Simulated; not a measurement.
# CHB (triplet): the correlation ladder at distance B1–C2 = 2.171 Å, cc-pVDZ

Aim: climb from Hartree-Fock through coupled cluster and multireference methods for CHB (triplet) at one geometry and basis, and see what each rung misses.

Computed with an electronic-structure code, Gaussian basis. Level: cc-pVDZ, core rule «outside noble gas», up to 2 orbitals frozen.

The runs, in order: UHF; CCSD(T) on ROHF; CCSD(T) on UHF; BCCD(T) on ROHF; CISD; CCSDT(Q) on ROHF; CCSDT(Q) on UHF; CASSCF and MRCISD+Q, 4 electrons in 4 orbitals; CASSCF and NEVPT2, 4 electrons in 4 orbitals; CASSCF and MRCISD+Q, 8 electrons in 9 orbitals; CASSCF and NEVPT2, 8 electrons in 9 orbitals.

12 further runs of the same task are left out: 1 for a known fault of the program, 8 that didn't finish, 3 set aside as unsound or not needed.

## Step 1: The system

The geometry derives from a PBE0/def2-TZVP stationary point (not a proven minimum). One bond is set to the value named and the two fragments are kept rigid.

3 atoms, charge 0, spin multiplicity 3.

Atoms are counted from 1 here; the program's logs count them from 0.

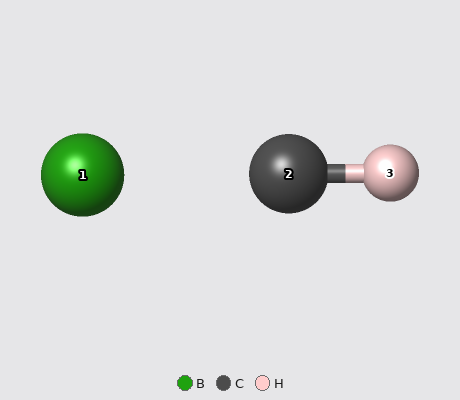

The geometry (boron green, carbon dark grey, hydrogen pink); atoms are numbered from 1 in the order of the file.

In the tables R marks a restricted open-shell determinant and U an unrestricted one; 'valence' is the active space of 8 electrons in 9 orbitals; 'pair' is the active space of 4 electrons in 4 orbitals; energies count from the table's Hartree-Fock row.

## Step 2: UHF

The input, in.yaml:

```yaml
crystal:
  periodic: [false, false, false]
  atoms:
    - {symbol: B, position_ang: [0.000000, 0.000000, 1.804267]}
    - {symbol: C, position_ang: [0.000000, 0.000000, -0.366733]}
    - {symbol: H, position_ang: [0.000000, 0.000000, -1.437535]}
basis:
  gaussian: {orbitals: cc-pVDZ}
magnetization: {spin_polarized: true, initial_magnetization: 2}
hamiltonian: {xc: hf}
output: {orbitals: {seedname: orbitals}}
```

Run with:

```
$ dft run in.yaml --threads 1 --pin off --events-out ev --progress --plain --max-ram 2393MiB
```

Output:

```text
Functional definition: HF
  name "HF"
  cite "Fock, Z. Phys. 61, 126 (1930) doi:10.1007/BF01340294"
  parent pbe
  exchange = exact_x
  correlation = 0
310 factors; integrals over basis functions are off by at most 1.2e-3 eV
mean field evaluation 1: about -1709.0442 eV, gradient 1.1e1 eV
mean field evaluation 2: about -1709.0444 eV, gradient 1.1e1 eV
mean field evaluation 4: about -1710.4327 eV, gradient 2.2e0 eV
mean field evaluation 8: about -1710.6672 eV, gradient 2.1e-1 eV
mean field evaluation 16: about -1710.6737 eV, gradient 1.2e-1 eV
mean field evaluation 32: about -1710.6761 eV, gradient 1.8e-5 eV
mean field evaluation 64: about -1710.6708 eV, gradient 1.4e-1 eV
mean field evaluation 96: about -1707.3905 eV, gradient 3.9e0 eV
mean field evaluation 128: about -1698.0695 eV, gradient 1.1e1 eV
mean field -1710.67612044 eV, -62.8661878881 hartree, gradient 1.8e-5 eV, S^2 2.298440; 4 other end points of the search recorded, 0 dependent functions left out
reference -1710.67612044 eV, -62.8661878881 hartree; 7, 5 occupied and 26, 28 virtual orbitals, 310 factors
Total energy: -1710.67612044 eV, -62.8661878881 hartree
```

It took 0.27 s on 1 thread of Arm Neoverse V2, shared host.

From the report: ⟨S²⟩ of the determinant 2.298 (pure triplet: 2.00).

## Step 3: CCSD(T) on ROHF

Edit in.yaml of step 2 so:

```diff
@@ -8,4 +8,3 @@
   gaussian: {orbitals: cc-pVDZ}
-magnetization: {spin_polarized: true, initial_magnetization: 2}
-hamiltonian: {xc: hf}
-output: {orbitals: {seedname: orbitals}}
+magnetization: {spin_polarized: false, initial_magnetization: 2}
+correlation: {method: ccsd_t, electrons: outside_noble_gas}
```

Same command.

Output, shortened:

```text
Functional definition: HF
  name "HF"
  cite "Fock, Z. Phys. 61, 126 (1930) doi:10.1007/BF01340294"
  parent pbe
[...]
310 factors; integrals over basis functions are off by at most 1.2e-3 eV
[...]
mean field -1710.22159852 eV, -62.8494845159 hartree, gradient 1.1e-6 eV, S^2 2.000000; 11 other end points of the search recorded, 0 dependent functions left out
[...]
determinant -1710.22159852 eV, -62.8494845159 hartree, with singles and doubles -1715.57491310 eV, -63.0462151979 hartree
determinant -1708.29537881 eV, -62.7786972470 hartree, with singles and doubles -1713.05593871 eV, -62.9536445967 hartree
determinant -1707.16033255 eV, -62.7369850662 hartree, with singles and doubles -1712.67264749 eV, -62.9395589041 hartree
determinant -1706.87347550 eV, -62.7264432641 hartree, with singles and doubles -1712.20750898 eV, -62.9224653790 hartree
determinant -1706.46540816 eV, -62.7114470662 hartree, with singles and doubles -1713.19856356 eV, -62.9588859630 hartree
2 core orbitals not correlated: weight in the atoms' cores, before any rotation towards them, 1.000 or more for the frozen orbitals, at most 0.000 for the correlated occupied ones
reference -1710.22159852 eV, -62.8494845159 hartree; 5, 3 occupied and 26, 28 virtual orbitals, 310 factors
second order -4.05544323 eV of doubles, -0.13698181 eV of singles
cycle   1  -5.35229180 eV  change    1.0e-3 eV  update   1.8e-3
[...]
cycle   9  -5.35189151 eV  change    3.5e-6 eV  update   1.5e-6
perturbative correction -0.21465955 eV, -0.0078885929 hartree
Total energy: -1715.78814959 eV, -63.0540514943 hartree
```

Wall time 1.3 s (1 thread of Arm Neoverse V2, shared host).

From the report: correlation -5.5666 eV; T1 0.045; largest double amplitude 0.09.

## Step 4: CCSD(T) on UHF

Edit in.yaml of step 3 so:

```diff
@@ -8,3 +8,3 @@
   gaussian: {orbitals: cc-pVDZ}
-magnetization: {spin_polarized: false, initial_magnetization: 2}
+magnetization: {spin_polarized: true, initial_magnetization: 2}
 correlation: {method: ccsd_t, electrons: outside_noble_gas}
```

The command is unchanged.

Output, shortened:

```text
Functional definition: HF
  name "HF"
  cite "Fock, Z. Phys. 61, 126 (1930) doi:10.1007/BF01340294"
  parent pbe
[...]
310 factors; integrals over basis functions are off by at most 1.2e-3 eV
[...]
mean field -1710.67612044 eV, -62.8661878881 hartree, gradient 2.1e-6 eV, S^2 2.298440; 19 other end points of the search recorded, 0 dependent functions left out
determinant -1710.67612044 eV, -62.8661878881 hartree, with singles and doubles -1715.58458391 eV, -63.0465705935 hartree
determinant -1709.36798816 eV, -62.8181149135 hartree, with singles and doubles -1713.39331813 eV, -62.9660430617 hartree
determinant -1708.53728787 eV, -62.7875872410 hartree, with singles and doubles -1713.05823825 eV, -62.9537291029 hartree
determinant -1708.31941745 eV, -62.7795806509 hartree, with singles and doubles -1713.01109294 eV, -62.9519965449 hartree
[...]
determinant -1707.35490529 eV, -62.7441354826 hartree, with singles and doubles -1712.17845925 eV, -62.9213978210 hartree
determinant -1710.66999714 eV, -62.8659628613 hartree, with singles and doubles -1715.59381976 eV, -63.0469100048 hartree
determinant -1710.67612044 eV, -62.8661878881 hartree, with singles and doubles -1715.59333416 eV, -63.0468921593 hartree
determinant -1710.66999714 eV, -62.8659628613 hartree, with singles and doubles -1715.59501079 eV, -63.0469537744 hartree
2 core orbitals not correlated: weight in the atoms' cores, before any rotation towards them, 1.000 or more for the frozen orbitals, at most 0.000 for the correlated occupied ones
reference -1710.66999714 eV, -62.8659628613 hartree; 5, 3 occupied and 26, 28 virtual orbitals, 310 factors
second order -3.62643092 eV of doubles, -0.00000000 eV of singles
cycle   1  -4.92501423 eV  change   -5.9e-7 eV  update   1.7e-6
perturbative correction -0.18403067 eV, -0.0067630023 hartree
Total energy: -1715.77904204 eV, -63.0537167983 hartree
```

Run time: 2.6 s. Hardware: 1 thread of Arm Neoverse V2, shared host.

From the report: ⟨S²⟩ of the determinant 2.216 (pure triplet: 2.00); correlation -5.1090 eV; T1 0.059; largest double amplitude 0.09.

## Step 5: BCCD(T) on ROHF

Edit in.yaml of step 4 so:

```diff
@@ -8,3 +8,3 @@
   gaussian: {orbitals: cc-pVDZ}
-magnetization: {spin_polarized: true, initial_magnetization: 2}
-correlation: {method: ccsd_t, electrons: outside_noble_gas}
+magnetization: {spin_polarized: false, initial_magnetization: 2}
+correlation: {method: bccd_t, electrons: outside_noble_gas}
```

The command is unchanged.

Output, shortened:

```text
Functional definition: HF
  name "HF"
  cite "Fock, Z. Phys. 61, 126 (1930) doi:10.1007/BF01340294"
  parent pbe
[...]
310 factors; integrals over basis functions are off by at most 1.2e-3 eV
[...]
mean field -1710.22159852 eV, -62.8494845159 hartree, gradient 1.1e-6 eV, S^2 2.000000; 11 other end points of the search recorded, 0 dependent functions left out
[...]
determinant -1710.22159852 eV, -62.8494845159 hartree, with singles and doubles -1715.57491310 eV, -63.0462151979 hartree
determinant -1708.29537881 eV, -62.7786972470 hartree, with singles and doubles -1713.05593871 eV, -62.9536445967 hartree
determinant -1707.16033255 eV, -62.7369850662 hartree, with singles and doubles -1712.67264749 eV, -62.9395589041 hartree
determinant -1706.87347550 eV, -62.7264432641 hartree, with singles and doubles -1712.20750898 eV, -62.9224653790 hartree
determinant -1706.46540816 eV, -62.7114470662 hartree, with singles and doubles -1713.19856356 eV, -62.9588859630 hartree
2 core orbitals not correlated: weight in the atoms' cores, before any rotation towards them, 1.000 or more for the frozen orbitals, at most 0.000 for the correlated occupied ones
reference -1710.22159852 eV, -62.8494845159 hartree; 5, 3 occupied and 26, 28 virtual orbitals, 310 factors
second order -4.05544323 eV of doubles, -0.13698181 eV of singles
cycle   1  -5.33396648 eV  change    1.9e-2 eV  update   2.1e-2
[...]
cycle  11  -5.32901825 eV  change   -3.4e-6 eV  update   5.7e-6
perturbative correction -0.23333551 eV, -0.0085749218 hartree
Total energy: -1715.78395228 eV, -63.0538972462 hartree
```

Run time: 1.3 s. Hardware: 1 thread of Arm Neoverse V2, shared host.

From the report: correlation -5.5624 eV; largest double amplitude 0.08.

## Step 6: CISD

Edit in.yaml of step 5 so:

```diff
@@ -9,2 +9,2 @@
 magnetization: {spin_polarized: false, initial_magnetization: 2}
-correlation: {method: bccd_t, electrons: outside_noble_gas}
+correlation: {active_space: {ras: {orbitals: [3, 2, 26], electrons: 8, max_holes: 2, max_particles: 2}, fixed_orbitals: true}}
```

The command is unchanged.

Output:

```text
Functional definition: HF
  name "HF"
  cite "Fock, Z. Phys. 61, 126 (1930) doi:10.1007/BF01340294"
  parent pbe
  exchange = exact_x
  correlation = 0
310 factors; integrals over basis functions are off by at most 1.2e-3 eV
mean field evaluation 1: about -1709.1296 eV, gradient 1.3e1 eV
mean field evaluation 2: about -1709.1298 eV, gradient 1.3e1 eV
mean field evaluation 4: about -1710.0257 eV, gradient 4.8e0 eV
mean field evaluation 8: about -1710.2212 eV, gradient 2.2e-1 eV
mean field evaluation 16: about -1706.4640 eV, gradient 3.0e-1 eV
mean field evaluation 32: about -1709.3947 eV, gradient 4.8e0 eV
mean field evaluation 64: about -1708.2954 eV, gradient 2.0e-5 eV
mean field -1710.22159852 eV, -62.8494845159 hartree, gradient 1.1e-6 eV, S^2 2.000000; 9 other end points of the search recorded, 0 dependent functions left out
reference -1710.22159852 eV, -62.8494845159 hartree; 7, 5 occupied and 26, 28 virtual orbitals, 310 factors
state -1715.18931912 eV, -63.0320448807 hartree
Total energy: -1715.18931912 eV, -63.0320448807 hartree
```

Run time: 0.9 s. Hardware: 1 thread of Arm Neoverse V2, shared host.

From the report: 14,768 determinants.

## Step 7: CCSDT(Q) on ROHF

Edit in.yaml of step 6 so:

```diff
@@ -9,2 +9,2 @@
 magnetization: {spin_polarized: false, initial_magnetization: 2}
-correlation: {active_space: {ras: {orbitals: [3, 2, 26], electrons: 8, max_holes: 2, max_particles: 2}, fixed_orbitals: true}}
+correlation: {method: ccsdt_q, electrons: outside_noble_gas}
```

The command is unchanged.

Output, shortened:

```text
Functional definition: HF
  name "HF"
  cite "Fock, Z. Phys. 61, 126 (1930) doi:10.1007/BF01340294"
  parent pbe
[...]
576 factors; integrals over basis functions are off by at most 1.5e-7 eV
[...]
mean field -1710.22160874 eV, -62.8494848914 hartree, gradient 1.1e-6 eV, S^2 2.000000; 11 other end points of the search recorded, 0 dependent functions left out
[...]
determinant -1710.22160874 eV, -62.8494848914 hartree, with singles and doubles -1715.57491623 eV, -63.0462153129 hartree
determinant -1708.29539452 eV, -62.7786978243 hartree, with singles and doubles -1713.05595551 eV, -62.9536452140 hartree
determinant -1707.16034076 eV, -62.7369853681 hartree, with singles and doubles -1712.67266183 eV, -62.9395594312 hartree
determinant -1706.87349067 eV, -62.7264438217 hartree, with singles and doubles -1712.20753313 eV, -62.9224662666 hartree
determinant -1706.46541846 eV, -62.7114474444 hartree, with singles and doubles -1713.19856457 eV, -62.9588860003 hartree
2 core orbitals not correlated: weight in the atoms' cores, before any rotation towards them, 1.000 or more for the frozen orbitals, at most 0.000 for the correlated occupied ones
reference -1710.22160874 eV, -62.8494848914 hartree; 5, 3 occupied and 26, 28 virtual orbitals, 576 factors
second order -4.05545073 eV of doubles, -0.13698084 eV of singles
cycle   1  -4.88882637 eV  change   -6.9e-1 eV  update   1.1e-1
[...]
cycle  22  -5.62849131 eV  change    2.8e-7 eV  update   3.6e-7
perturbative correction -0.01757344 eV, -0.0006458122 hartree
Total energy: -1715.86767350 eV, -63.0569739441 hartree
```

Run time: 6 s. Hardware: 1 thread of Arm Neoverse V2, shared host.

From the report: correlation -5.6461 eV; T1 0.050; largest double amplitude 0.10.

(Part 1 of 2 ends here.)
